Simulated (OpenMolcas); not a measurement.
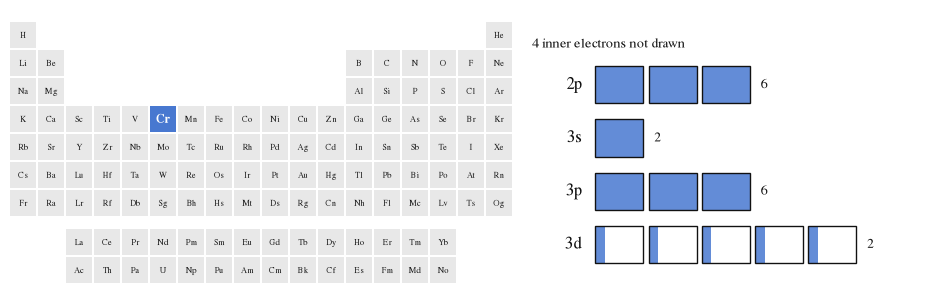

*Left, the place of chromium in the periodic table; right, the outer shells of the leading configuration of the lowest level: a box for each of the 2l + 1 orbitals, shaded by the share of the shell that is filled, with the electron count at the right.*

# Run report: Cr⁴⁺, multiconfigurational calculation

Cr⁴⁺. Computed at this level: state-averaged SS-CASPT2, IPEA shift 0.15, real shift 0.2 hartree, active space 2 electrons in the shell 3d, basis ANO-L-VDZP, non-relativistic scalar Hamiltonian, spin-orbit coupling by RASSI with atomic mean-field integrals (OpenMolcas).

Input file:
```
&GATEWAY
Coord
1

Cr 0.0 0.0 0.0
Basis=ANO-L-VDZP
Group=XYZ
NoMove
AngMom=0.0 0.0 0.0
AMFI
&SEWARD
&RASSCF
FileOrb=start.orb
Symmetry=1
Spin=3
nActEl=2 0 0
Inactive=3 6
Ras2=5 0
CIRoot=10 10 1
SDav=10
CIMx=300
Iter=120 100
PrWF=0.3
OrbListing=Nothing
MaxOrb=0
Atom
>>> COPY $Project.JobIph JOB001
&RASSCF
FileOrb=start.orb
Symmetry=1
Spin=1
nActEl=2 0 0
Inactive=3 6
Ras2=5 0
CIRoot=15 15 1
SDav=15
CIMx=300
Iter=120 100
PrWF=0.3
OrbListing=Nothing
MaxOrb=0
Atom
CIOnly
>>> COPY $Project.JobIph JOB002
&RASSI
NrOfJobIphs=2 10 15
1 2 3 4 5 6 7 8 9 10
1 2 3 4 5 6 7 8 9 10 11 12 13 14 15
IphNames
JOB001
JOB002
EJob
SpinOrbit
DIPRint=1.0
SOCoupling=1000.0
Subsets=2
MEES
Property=10
'ANGMOM' 1 'ANGMOM' 2 'ANGMOM' 3 'MLTPL  1' 1 'MLTPL  1' 2 'MLTPL  1' 3
'AMFI' 1 'AMFI' 2 'AMFI' 3 'MLTPL  2' 6
SOProperty=3
'ANGMOM' 1 'ANGMOM' 2 'ANGMOM' 3
>>> COPY JOB001 $Project.JobIph
&CASPT2
Multistate=10 1 2 3 4 5 6 7 8 9 10
Frozen=3 6
IPEA=0.15
Shift=0.2
MaxIter=60
WThr=0.0 0.3 0.05
PrWF=0.5
NoMix
>>> COPY JOB002 $Project.JobIph
&CASPT2
Multistate=15 1 2 3 4 5 6 7 8 9 10 11 12 13 14 15
Frozen=3 6
IPEA=0.15
Shift=0.2
MaxIter=60
WThr=0.0 0.3 0.05
PrWF=0.5
NoMix
```

The file start.orb holds starting orbitals from an earlier step. A driver script formed the levels outside the program, from RASSI's spin-orbit matrix and the CASPT2 energies (for multi-state variants, the effective Hamiltonian), averaged over the components of each term or state. The log and the time are those of the CASPT2 step.

Command:
```bash
OMP_NUM_THREADS=1 MOLCAS_MEM=2252 MOLCAS_PROJECT=a pymolcas a.inp > a.log  # once for each step of the input, in one work folder
```

Log (extracts):
```
--- CASPT2 ---
Orbital specifications:
      -----------------------

      Symmetry species                           1   2
                                                ag  au
      Frozen orbitals                            3   6
      Inactive orbitals                          0   0
      Active orbitals                            5   0
      Secondary orbitals                         7  13
      Deleted orbitals                           0   0
      Number of basis functions                 15  19
Type of calculation                        MS-CASPT2
      Fock operator                              state-specific
      IPEA shift                                 0.15
      Real shift                                 0.20
      Imaginary shift                            0.00
      The input orbitals will be transformed to quasi-canonical
Reference energy:       -1039.5535543670
      E2 (Non-variational):      -0.0014765907
      Shift correction:          -0.0000588801
      E2 (Variational):          -0.0015354708
      Total energy:           -1039.5550898378
      Residual norm:              0.0000000232
      Reference weight:           0.99971
      Contributions to the CASPT2 correlation energy
      Active & Virtual Only:         -0.0014765907
      One Inactive Excited:           0.0000000000
      Two Inactive Excited:           0.0000000000
Reference energy:       -1039.5535543670
      E2 (Non-variational):      -0.0014642850
      Shift correction:          -0.0000578856
      E2 (Variational):          -0.0015221705
      Total energy:           -1039.5550765375
      Residual norm:              0.0000000214
      Reference weight:           0.99971
      Contributions to the CASPT2 correlation energy
      Active & Virtual Only:         -0.0014642850
      One Inactive Excited:           0.0000000000
      Two Inactive Excited:           0.0000000000
::    CASPT2 Root  1     Total energy:  -1039.55508984
::    CASPT2 Root  2     Total energy:  -1039.55507654
::    CASPT2 Root  3     Total energy:  -1039.55514541
::    CASPT2 Root  4     Total energy:  -1039.55512661
::    CASPT2 Root  5     Total energy:  -1039.55515254
::    CASPT2 Root  6     Total energy:  -1039.55512927
::    CASPT2 Root  7     Total energy:  -1039.55506878
::    CASPT2 Root  8     Total energy:  -1039.48592119
::    CASPT2 Root  9     Total energy:  -1039.48592119
::    CASPT2 Root 10     Total energy:  -1039.48592119
::    MS-CASPT2 Root  1     Total energy:  -1039.55515254
::    MS-CASPT2 Root  2     Total energy:  -1039.55514541
::    MS-CASPT2 Root  3     Total energy:  -1039.55512927
::    MS-CASPT2 Root  4     Total energy:  -1039.55512661
::    MS-CASPT2 Root  5     Total energy:  -1039.55508983
::    MS-CASPT2 Root  6     Total energy:  -1039.55507654
::    MS-CASPT2 Root  7     Total energy:  -1039.55506878
::    MS-CASPT2 Root  8     Total energy:  -1039.48592119
::    MS-CASPT2 Root  9     Total energy:  -1039.48592119
::    MS-CASPT2 Root 10     Total energy:  -1039.48592119
--- CASPT2 ---
Orbital specifications:
      -----------------------

      Symmetry species                           1   2
                                                ag  au
      Frozen orbitals                            3   6
      Inactive orbitals                          0   0
      Active orbitals                            5   0
      Secondary orbitals                         7  13
      Deleted orbitals                           0   0
      Number of basis functions                 15  19
Type of calculation                        MS-CASPT2
      Fock operator                              state-specific
      IPEA shift                                 0.15
      Real shift                                 0.20
      Imaginary shift                            0.00
      The input orbitals will be transformed to quasi-canonical
Reference energy:       -1039.4938352101
      E2 (Non-variational):      -0.0041616490
      Shift correction:          -0.0002116091
      E2 (Variational):          -0.0043732581
      Total energy:           -1039.4982084682
      Residual norm:              0.0000000386
      Reference weight:           0.99894
      Contributions to the CASPT2 correlation energy
      Active & Virtual Only:         -0.0041616490
      One Inactive Excited:           0.0000000000
      Two Inactive Excited:           0.0000000000
Reference energy:       -1039.4938352101
      E2 (Non-variational):      -0.0041616482
      Shift correction:          -0.0002116089
      E2 (Variational):          -0.0043732571
      Total energy:           -1039.4982084672
      Residual norm:              0.0000000383
      Reference weight:           0.99894
      Contributions to the CASPT2 correlation energy
      Active & Virtual Only:         -0.0041616482
      One Inactive Excited:           0.0000000000
      Two Inactive Excited:           0.0000000000
::    CASPT2 Root  1     Total energy:  -1039.49820847
::    CASPT2 Root  2     Total energy:  -1039.49820847
::    CASPT2 Root  3     Total energy:  -1039.49820848
::    CASPT2 Root  4     Total energy:  -1039.49820847
::    CASPT2 Root  5     Total energy:  -1039.49820847
::    CASPT2 Root  6     Total energy:  -1039.46211662
::    CASPT2 Root  7     Total energy:  -1039.46215028
::    CASPT2 Root  8     Total energy:  -1039.46215805
::    CASPT2 Root  9     Total energy:  -1039.46215963
::    CASPT2 Root 10     Total energy:  -1039.46214950
::    CASPT2 Root 11     Total energy:  -1039.46211586
::    CASPT2 Root 12     Total energy:  -1039.46216254
::    CASPT2 Root 13     Total energy:  -1039.46213579
::    CASPT2 Root 14     Total energy:  -1039.46215499
::    CASPT2 Root 15     Total energy:  -1039.33883076
::    MS-CASPT2 Root  1     Total energy:  -1039.49820848
::    MS-CASPT2 Root  2     Total energy:  -1039.49820847
::    MS-CASPT2 Root  3     Total energy:  -1039.49820847
::    MS-CASPT2 Root  4     Total energy:  -1039.49820847
::    MS-CASPT2 Root  5     Total energy:  -1039.49820846
::    MS-CASPT2 Root  6     Total energy:  -1039.46216255
::    MS-CASPT2 Root  7     Total energy:  -1039.46215966
::    MS-CASPT2 Root  8     Total energy:  -1039.46215803
::    MS-CASPT2 Root  9     Total energy:  -1039.46215499
::    MS-CASPT2 Root 10     Total energy:  -1039.46215035
::    MS-CASPT2 Root 11     Total energy:  -1039.46214944
::    MS-CASPT2 Root 12     Total energy:  -1039.46213579
::    MS-CASPT2 Root 13     Total energy:  -1039.46211662
::    MS-CASPT2 Root 14     Total energy:  -1039.46211585
::    MS-CASPT2 Root 15     Total energy:  -1039.33883076
```

Spin-orbit levels, grouped by J and assigned:

```
Configuration  Level   E (eV)  LS purity (%)  Landé g
          3d²    ³F₂        0            100    0.666
          3d²    ³F₃  0.04965            100    1.084
          3d²    ³F₄   0.1134            100    1.251
          3d²    ¹D₂    1.610             98    1.008
          3d²    ³P₀    1.915            100        –
          3d²    ³P₁    1.932            100    1.501
          3d²    ³P₂    1.971             98    1.493
          3d²    ¹G₄    2.596            100    1.000
          3d²    ¹S₀    5.953            100        –
```

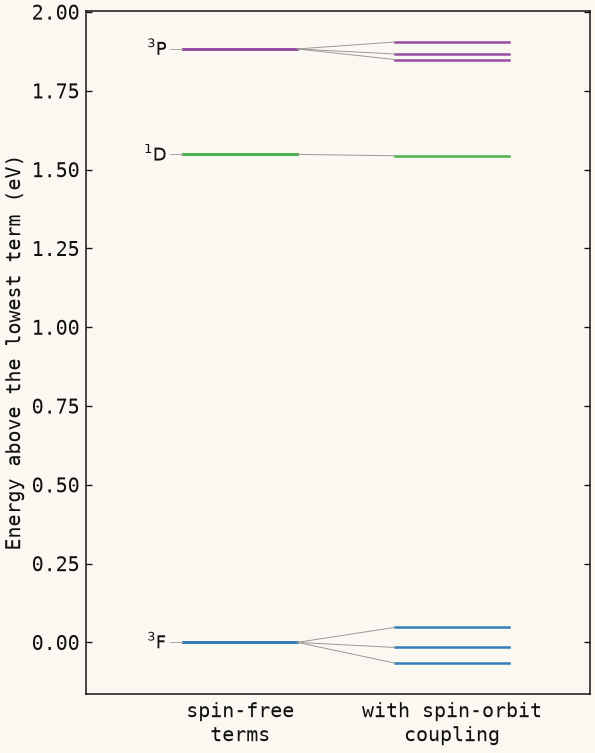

*Terms of Cr⁴⁺ without and with spin-orbit coupling; the J values are left off.*

³F (at 0) splits over 0.113 eV into J = 2, 3, 4 from the bottom up (normal); ¹D (at 1.55 eV) gives the one level J = 2; ³P (at 1.88 eV) splits over 0.0557 eV into J = 0, 1, 2 from the bottom up (normal). The ground level lies 0.0657 eV below the lowest term.

Summary:

```
                                 quantity                              value
                                  outcome                          converged
                             lowest level                            3d² ³F₂
                      first excited level  3d² ³F₃, 400 cm⁻¹ (measured: 508)
      energy of the lowest spin-free term                −1039.55511 hartree
    energy of the lowest spin-orbit level                −1039.55753 hartree
                CASPT2 correlation energy                    −0.0016 hartree
largest spread among components of a term                          18.4 cm⁻¹
                  lowest reference weight                              0.996
                                 hardware          1 CPU thread, shared host
                                wall time                              1.3 s
```

Remarks:

The run is of multi-state type; this report uses its single-state energies. Caveats: small basis contracted for the neutral atom, rough for a high charge.
